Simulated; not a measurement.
**Run report: Cu4O, geometry relaxation (part 2 of 5)**

The same run, continued: Cu4O (slab, 15 atoms in the cell); DFT PBE+D3(BJ), scalar-relativistic, plane waves, PAW, no spin polarisation; cutoff 420 eV, 4×4×1 k-mesh, Gaussian smearing of 0.1 eV. The structure derives from an entry of the Crystallography Open Database. The input holds or restrains some coordinates. It belongs to a series of runs on one base structure; here: 1 O3 a cell, upright, over a top Cu site.

Geometry of the input (Å; fractional positions):
```
5.0394  0.0000  0.0000
-2.5197  4.3642  0.0000
0.0000  0.0000  24.3621
Cu 0.3333  0.1667  0.3284
Cu 0.3333  0.6667  0.3284
Cu 0.8333  0.1667  0.3284
Cu 0.8333  0.6667  0.3284
Cu 0.6667  0.3333  0.4134
Cu 0.6667  0.8333  0.4134
Cu 0.1667  0.3333  0.4134
Cu 0.1667  0.8333  0.4134
Cu -0.0000  0.5000  0.4985
Cu 0.0000  0.0000  0.4985
Cu 0.5000  0.5000  0.4985
Cu 0.5000  0.0000  0.4985
O  -0.0026  0.4929  0.6925
O  -0.0560  0.3500  0.6430
O  -0.0000  0.5000  0.6003
```

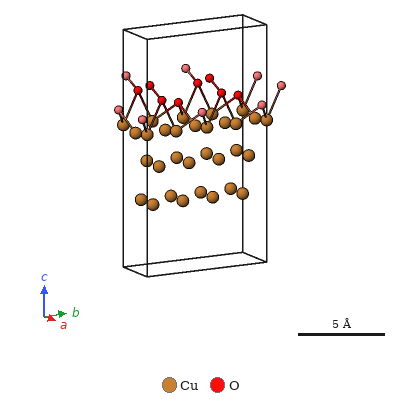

Figure 1. The geometry at step 27 of the log (ball-and-stick view of the 1 × 2 repeat of the cell, with the vacuum cut short, seen slightly off an axis; neighbours outside the cell are drawn fainter).

**What the program printed, continued**
```
relax step  25: F+E_penalty+E_count = -81198.79642414 eV  Δ(F+E_penalty+E_count) = -7.803e-3 eV  max|allowed force component| = 1.297e-1 eV/Å  Δτ_max = 0.1916 Å  (13 SCF iters, dr2 threshold 5.92e-6 eV, accepted)
SCF 26 converged in 12 iterations: F = -81198.797512 eV  dr2 = 2.49e-6
relax step  26: F+E_penalty+E_count = -81198.79751175 eV  Δ(F+E_penalty+E_count) = -1.088e-3 eV  max|allowed force component| = 1.407e-1 eV/Å  Δτ_max = 0.1185 Å  (12 SCF iters, dr2 threshold 6.58e-6 eV, accepted)
SCF 27 converged in 10 iterations: F = -81198.798702 eV  dr2 = 2.54e-6
relax step  27: F+E_penalty+E_count = -81198.79870248 eV  Δ(F+E_penalty+E_count) = -1.191e-3 eV  max|allowed force component| = 1.096e-2 eV/Å  Δτ_max = 0.0434 Å  (10 SCF iters, dr2 threshold 7.74e-6 eV, accepted)
iter 1 solved again at ethr=1.04e-9 eV; its pass at ethr=3.10e-3 eV (dr2=2.55e-6 eV) is discarded
SCF iter   1: F=—  HF=-81198.798684 eV  |F-HF|=—  |Δ(HF+E_count)|=         —  Δρ=3.14e-5  dr2=2.54e-6  ethr=1.04e-9  p=-0.193 e·Å  D=-6.52e-2 V/Å  ΔV_dip=1.59 eV  dr2_dipole=7.79e-9  V_vac-E_F(+/−)=6.49/4.90 eV  ⟨swp⟩=1.0  Hψ=3500  notcnv=0
efield: sawtooth ramp at fractional position 0.9904 (handed on by an earlier solve), width 0.0400; the density the first Hamiltonian is built on has a dipole p = -0.193 e·Å; the dipole correction subtracts the counter field D = -6.52e-2 V/Å, which shifts the + side's vacuum level by +1.59 eV against the − side's; the planar-averaged density in the ramp window peaks in size at 1.4e-5 e/Å³
preconditioner: auto → LDOS  [metal: Δε(μ)=0.032 eV  Ē_g=9.168 eV  σ=0.100 eV  W_gap=0.18  n_scr=108 (ndim 8)  ℏωp=19.6 eV  f_vac=0.653  D(μ)=10.38/eV (n_scr^D=68)  β→1.0]
SCF iter   2: F=—  HF=-81198.798705 eV  |F-HF|=—  |Δ(HF+E_count)|=   2.09e-5  Δρ=5.89e-5  dr2=1.18e-5  ethr=1.03e-9  p=-0.193 e·Å  D=-6.52e-2 V/Å  ΔV_dip=1.59 eV  dr2_dipole=8.07e-9  V_vac-E_F(+/−)=6.49/4.90 eV  ⟨swp⟩=2.1  Hψ=2514  notcnv=0
SCF iter   3: F=—  HF=-81198.798704 eV  |F-HF|=—  |Δ(HF+E_count)|=   1.28e-6  Δρ=1.73e-5  dr2=1.07e-6  ethr=1.03e-9  p=-0.193 e·Å  D=-6.52e-2 V/Å  ΔV_dip=1.59 eV  dr2_dipole=3.18e-9  V_vac-E_F(+/−)=6.49/4.90 eV  ⟨swp⟩=2.1  Hψ=2494  notcnv=0
SCF iter   4: F=—  HF=-81198.798704 eV  |F-HF|=—  |Δ(HF+E_count)|=   1.88e-7  Δρ=1.29e-5  dr2=6.07e-7  ethr=4.33e-10  p=-0.193 e·Å  D=-6.52e-2 V/Å  ΔV_dip=1.59 eV  dr2_dipole=2.87e-8  V_vac-E_F(+/−)=6.49/4.90 eV  ⟨swp⟩=2.0  Hψ=2465  notcnv=0
iter 5 did not close the SCF: its close was put off until two iterations running show no level that it waits for move by more than its bar (scf_convergence_deferred on its scf_iter line)
SCF iter   5: F=-81198.798704 eV  HF=-81198.798704 eV  |F-HF|=2.03e-7  |Δ(HF+E_count)|=   2.61e-8  Δρ=2.20e-6  dr2=2.64e-8  ethr=4.07e-11  p=-0.193 e·Å  D=-6.52e-2 V/Å  ΔV_dip=1.59 eV  dr2_dipole=1.12e-10  V_vac-E_F(+/−)=6.49/4.90 eV  ⟨swp⟩=14.3  Hψ=12472  notcnv=0
iter 6 did not close the SCF: its close was put off until two iterations running show no level that it waits for move by more than its bar (scf_convergence_deferred on its scf_iter line)
SCF iter   6: F=-81198.798704 eV  HF=-81198.798704 eV  |F-HF|=7.56e-8  |Δ(HF+E_count)|=   1.32e-7  Δρ=2.07e-6  dr2=1.97e-8  ethr=1.07e-11  p=-0.193 e·Å  D=-6.52e-2 V/Å  ΔV_dip=1.59 eV  dr2_dipole=1.22e-11  V_vac-E_F(+/−)=6.49/4.90 eV  ⟨swp⟩=10.4  Hψ=10627  notcnv=0
SCF iter   7: F=-81198.798704 eV  HF=-81198.798704 eV  |F-HF|=5.77e-8  |Δ(HF+E_count)|=   2.43e-8  Δρ=1.48e-6  dr2=1.20e-8  ethr=8.00e-12  p=-0.193 e·Å  D=-6.52e-2 V/Å  ΔV_dip=1.59 eV  dr2_dipole=9.54e-11  V_vac-E_F(+/−)=6.49/4.90 eV  ⟨swp⟩=9.7  Hψ=10353  notcnv=0
SCF 28 converged in 7 iterations: F = -81198.798704 eV  dr2 = 1.20e-8
relax step  28: F+E_penalty+E_count = -81198.79870427 eV  Δ(F+E_penalty+E_count) = -1.790e-6 eV  max|allowed force component| = 1.099e-2 eV/Å  Δτ_max = 0.0000 Å  (7 SCF iters, accepted)
```

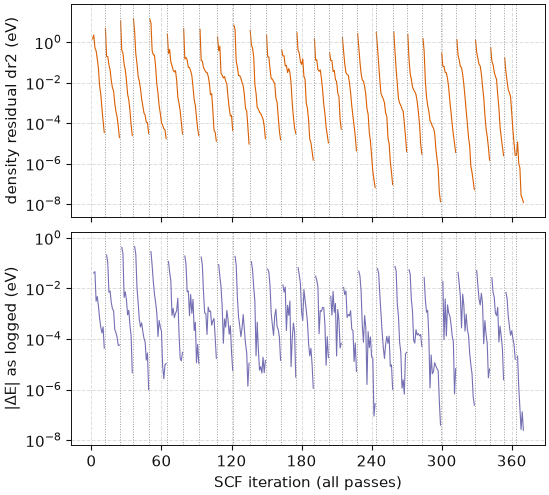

Figure 2. Convergence of the self-consistent field: density residual dr2 and size of the energy change against the SCF iteration. The dotted lines part the SCF passes of the relaxation: geometry steps, rejected trials and re-solves on a re-selected basis. The 28 passes take 7 to 16 iterations each, 370 in all.

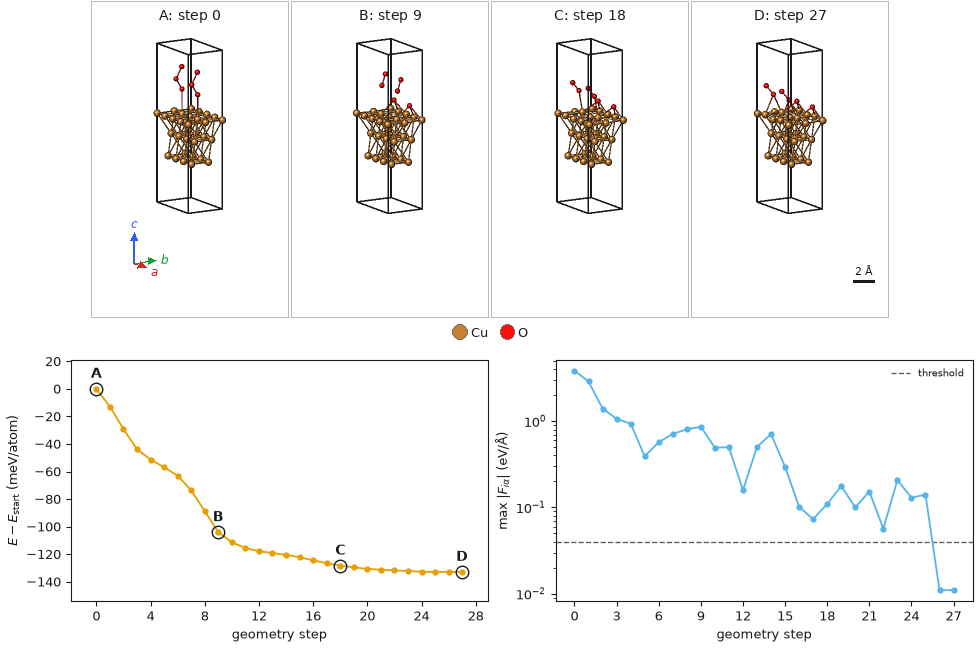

Figure 3. Frames of the restrained relaxation (ball-and-stick view of the 2 × 1 repeat of the cell, with the vacuum cut short (origin shifted), seen slightly off an axis) above the curves, on which the letters mark them (the first geometry is step 0 here and step 1 in the log).

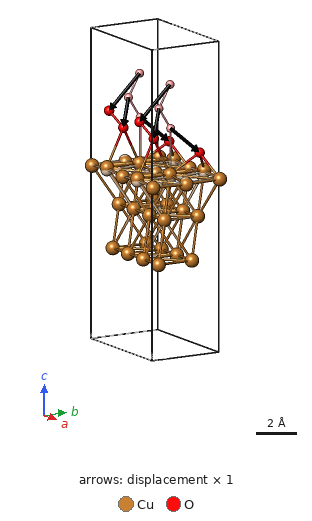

Figure 4. Start (faint) and end (solid) with the displacements as black arrows, at true length (ball-and-stick view of the 2 × 1 repeat of the cell, with the vacuum cut short (origin shifted), seen slightly off an axis). O13 moves most: 2.45 Å. Largest moves by element: O 2.45 Å, Cu 0.14 Å. The cell stays as it was. Among the contacts that change: Cu10–O14 4.012 → 2.278 Å, Cu12–O15 3.535 → 1.862 Å, Cu10–O15 3.535 → 1.890 Å, O14–O15 1.234 → 2.795 Å. New near contacts form: Cu10–O14 (4.01 → 2.28 Å), Cu10–O15 (3.54 → 1.89 Å), Cu12–O15 (3.54 → 1.86 Å), Cu9–O14 (3.58 → 2.28 Å). Near contacts open: O14–O15 (1.23 → 2.80 Å). After 27 geometry steps the energy has fallen by 133 meV per atom. Largest force component left free by the constraints: 3.9 eV/Å at the start, 0.011 eV/Å at the end. (Atoms are counted from 1 in the order of the input.)

```
WARN: The output density's exchange-correlation potential varies sharply where the density is thin. Do not read a vacuum level from v_tot or v_xc, or from such a field of the output density. On a cell that repeats whose density bears no net charge and no dipole along the vacuum's axis use v_es (v_loc + v_h of the components); under efield.dipole_correction with no amplitude use v_es + v_field, which holds any external_charges[].barrier, or the levels of the report's work_function block, which leave it out; under a non-zero efield.amplitude the vacuum is tilted and has no level; on a cell that repeats and bears such a dipole with no correction it is tilted too, and efield.dipole_correction with no amplitude gives each side of its ramp a level where efield: is served; in a cell that repeats whose density bears a net charge (total_charge, or a fill off its count) it is curved and has none; of a slab under crystal.periodic whose density bears no net charge use v_es, which has a level on each side, short of where the two are joined; of another it falls or rises all the way out and has none; of a slab beside external_charges read slab_vacuum_level instead, which it has where they leave it neutral. The grid or the basis barely resolves most such structure, and the values can differ between equally converged runs; as a rule a tighter scf.convergence.dr2_threshold does not remove it. Where the density itself ripples (under the LDA too) a higher basis.ecutwfc lessens it. The files hold the spikes' plane waves up to the density's cutoff. Files: v_tot_of_output_density and the like, and their columns of v_z.tsv (output.write_potential); v_xc_of_output_density and the like, and their columns of v_comp_z.tsv (output.write_potential_components). Measured: with its Gaussian average of σ = 0.25 Å subtracted twice, the exchange-correlation potential is over 0.1 eV at 557 of the grid points where the equally averaged density (valence and model cores) is under 1e-3 e/Å³, and 1.03 eV at the most among them, at an averaged density of 8.8e-4 e/Å³. The input density's (outcome.potential() and, of a run that writes arrays, v_tot and v_xc) is over 0.1 eV, so measured, at 568 points of its own thin density, 1.03 eV at the most. See output.write_potential in the manual, Limitations
SCF converged after 7 iterations
Free energy (F): -81198.798704 eV
Harris-Foulkes:  -81198.798704 eV  (|F-HF|=5.77e-8)
Internal energy: -81198.746819 eV  (E = F + TS)
E sigma→0 (E₀):  -81198.772761 eV
Entropy (-TS):   -0.051886 eV (-3.459 meV/atom)
Fermi energy:    0.719772 eV
Dipole field:    D = -0.065166 V/Å  (p = -0.192956 e·Å, saw-weighted, corrected)
Work function:   Φ+ = 6.4882 eV   Φ− = 4.9006 eV
Levels:          The Fermi level and band energies are counted from a zero that moves with the ramp; work functions are not
--- Per-component energies (eV) ---
  E_band       = -8133.570095
  E_kinetic    = 4112.867976
  E_local      = -574544.871299  (includes V_loc(G=0)·N_el)
  E_nonlocal   = 4831.344133
  E_hartree    = 282345.761962
  E_xc         = -1287.300582
  E_vxc        = -1657.269516  (∫ρ·V_xc dr)
  E_paw        = -20430.750264  (= ΣΔE_a)
  E_vpaw       = -5534.340627  (= ΣTr[D̂ρ^β])
  E_aug_tail   = 0.010134  (compensation charges beyond the density's cutoff)
  E_efield     = 0.006287  (sawtooth field / dipole correction)
  E_vefield    = -32.812853  (∫n·V_field dr)
  E_ewald      = 223779.308310
  E_disp       = -5.123476  (pairwise vdW)
  E_smearing   = -0.051886  (= −TS)
  E_closure    = -0.000000  (closes the sum)
  Σ components = -81198.798704   (vs F -81198.798704, Δ=0.00e0)
--- Forces (eV/Å), atoms counted from 1 ---
  atom   1  Cu    -0.03046227    -0.04850967     0.10535250
  atom   2  Cu    -0.05695862    -0.00351379     0.10493128
  atom   3  Cu     0.04341207     0.02372887    -0.09635552
  atom   4  Cu     0.04605488     0.02447178    -0.11325960
  atom   5  Cu    -0.00287254     0.00111243     0.00205527
  atom   6  Cu    -0.00365424    -0.00239589     0.00343880
  atom   7  Cu     0.00267255     0.00329171     0.00130159
  atom   8  Cu     0.00352092    -0.00106346    -0.00369091
  atom   9  Cu     0.00209169     0.00347981    -0.00092209
  atom  10  Cu    -0.00289180     0.00182017     0.00002940
  atom  11  Cu     0.00287842     0.00254010    -0.01099369
  atom  12  Cu    -0.01023949    -0.00477057     0.00498682
  atom  13  O     -0.00311559    -0.00173188     0.00049055
  atom  14  O      0.00220056     0.00193043    -0.00277401
  atom  15  O      0.00724566    -0.00045702     0.00551037
  max |Σ_I F_I| component: 1.18e-4 eV/Å
--- Band table (eV; the first three rows and the last of 10) ---
  k-point 0: bands = ["-112.0738", "-112.0670", "-112.0325", "-112.0140", "-112.0081", "-111.9632", "-111.9201", "-111.7874", "-111.7722", "-111.7141", "-111.7089", "-111.5085", "-69.5700", "-69.5156", "-69.4891", "-69.4363", "-69.4334", "-69.4253", "-69.4243", "-69.4068", "-69.3978", "-69.3862", "-69.3727", "-69.3712", "-69.3598", "-69.3589", "-69.3437", "-69.3382", "-69.3157", "-69.3045", "-69.2959", "-69.2907", "-69.2588", "-69.2390", "-69.2231", "-69.2005", "-69.1658", "-69.1362", "-69.1241", "-69.1105", "-69.0879", "-69.0773", "-69.0721", "-69.0044", "-68.9998", "-68.9122", "-68.9041", "-68.8670", "-24.7198", "-17.7122", "-13.6214", "-8.2002", "-6.8801", "-6.1145", "-5.9299", "-5.7161", "-4.8557", "-4.7057", "-4.6651", "-4.3731", "-4.2380", "-4.2026", "-4.1628", "-3.9285", "-3.9180", "-3.8994", "-3.6370", "-3.6237", "-3.6232", "-3.4283", "-3.3763", "-2.9228", "-2.8502", "-2.8094", "-2.7340", "-2.5855", "-2.5838", "-2.5117", "-2.3857", "-2.3744", "-2.3683", "-2.2461", "-2.2116", "-2.1505", "-2.1404", "-2.1387", "-2.1204", "-2.0737", "-1.9804", "-1.9079", "-1.8761", "-1.6751", "-1.6003", "-1.5614", "-1.5168", "-1.4819", "-1.4753", "-1.3455", "-1.3091", "-1.1833", "-1.1744", "-1.1005", "-1.0800", "-1.0590", "-1.0306", "-0.9868", "-0.9817", "-0.9718", "-0.9700", "-0.9321", "-0.9203", "-0.9177", "-0.8485", "-0.7695", "-0.7293", "-0.7188", "-0.7036", "-0.4822", "-0.4689", "-0.2614", "0.4109", "0.5767", "0.7391", "1.0091", "1.0509", "1.7730", "2.0049", "2.0414", "2.1611", "2.3590", "2.4707", "4.5899", "5.2683", "5.4030", "5.5655", "5.6086", "6.5844", "6.6597", "6.7940", "7.0554", "7.1427", "7.7714", "8.0905", "8.3211", "8.6215", "8.7547", "9.3058", "9.8276"]
  k-point 1: bands = ["-112.0729", "-112.0677", "-112.0326", "-112.0131", "-112.0089", "-111.9632", "-111.9202", "-111.7871", "-111.7724", "-111.7134", "-111.7097", "-111.5085", "-69.5615", "-69.5198", "-69.4888", "-69.4298", "-69.4257", "-69.4219", "-69.4181", "-69.4074", "-69.3990", "-69.3839", "-69.3750", "-69.3706", "-69.3660", "-69.3617", "-69.3463", "-69.3386", "-69.3186", "-69.3044", "-69.3003", "-69.2967", "-69.2584", "-69.2287", "-69.2174", "-69.1953", "-69.1744", "-69.1341", "-69.1249", "-69.1158", "-69.0975", "-69.0765", "-69.0728", "-69.0037", "-69.0005", "-68.9136", "-68.9047", "-68.8670", "-24.7189", "-17.7046", "-13.6322", "-7.7281", "-6.8543", "-5.9410", "-5.8895", "-5.5649", "-4.9127", "-4.6527", "-4.5286", "-4.4493", "-4.1877", "-4.0465", "-4.0310", "-3.8560", "-3.7688", "-3.7086", "-3.5441", "-3.5062", "-3.4607", "-3.3138", "-3.2665", "-2.9115", "-2.8829", "-2.8397", "-2.7640", "-2.6232", "-2.5339", "-2.5158", "-2.4930", "-2.4389", "-2.3799", "-2.3714", "-2.3170", "-2.2379", "-2.1965", "-2.1483", "-2.1260", "-2.0942", "-2.0687", "-2.0484", "-1.9417", "-1.9295", "-1.7550", "-1.6963", "-1.6476", "-1.6179", "-1.5991", "-1.5565", "-1.5189", "-1.4992", "-1.4194", "-1.3923", "-1.2747", "-1.2288", "-1.2173", "-1.1629", "-1.1505", "-1.1403", "-1.1072", "-1.0798", "-1.0534", "-1.0149", "-1.0003", "-0.9660", "-0.9283", "-0.8754", "-0.8632", "-0.6803", "-0.4822", "-0.3215", "0.1665", "0.4908", "0.6440", "0.8368", "0.8985", "1.0367", "2.0397", "2.2622", "2.8685", "3.3575", "3.8355", "5.0923", "5.7568", "5.9924", "6.1027", "6.6141", "7.0506", "7.1141", "7.2706", "7.4262", "7.6690", "8.2424", "8.5228", "8.9403", "9.0958", "9.4064", "9.6791", "9.9068"]
```

Timing: the PBE+D3(BJ) relaxation behind this (15 atoms in its input) took 20 min (wall time) on 4 threads of Arm Neoverse V1, with a peak memory of 2 GiB. Launch command: `dft run input.yaml --threads 4 --pin off --max-ram 10240MiB --backend cpu --events-out ev --progress --plain --runs-dir out`. The host was shared, and the program was a development build.
